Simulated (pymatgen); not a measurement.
# X-ray and neutron powder patterns of SiGe

SiGe in the hexagonal space group P6₃mc; a = 3.904 Å and c = 6.451 Å (computed by DFT). Both patterns were computed from this one structure by kinematic theory, for X-rays of 0.4959 Å and neutrons of 2.41 Å (nuclear scattering alone). The axis Q = 4π sin θ/λ doesn’t depend on the wavelength, so lines of the same planes stand at the same place.

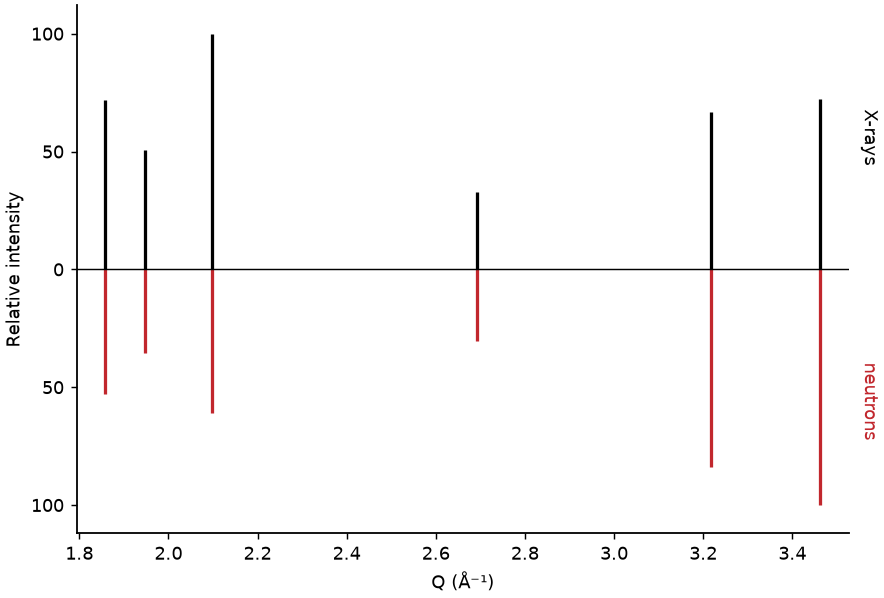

In the range that both cover, (101) (d = 2.995 Å) is the strongest line with X-rays and (103) (d = 1.815 Å) with neutrons. (103) goes from 72 % with X-rays to 100 % with neutrons. (101) goes from 100 % with X-rays to 61 % with neutrons. X-rays scatter from electrons, so Ge with 32 of them outweighs Si with 14, and the atoms' scattering falls off towards high Q. Neutrons scatter from nuclei, without such a fall-off, and with scattering lengths that have nothing to do with the number of electrons: 8.2 fm for Ge and 4.1 fm for Si. Both patterns are scaled to their strongest line in the range shown; lines under about 0.5 % are missing. The run says nothing on whether this crystal structure is the stable one.

Wall times of the underlying runs (pymatgen, SiGe), all on 1 thread of Intel Xeon Platinum 8259CL at 2.50GHz (Skylake/Cascade Lake), shared host:

| run | wall time |
| --- | --- |
| X-ray powder pattern | 2 s |
| neutron powder pattern | 1.8 s |
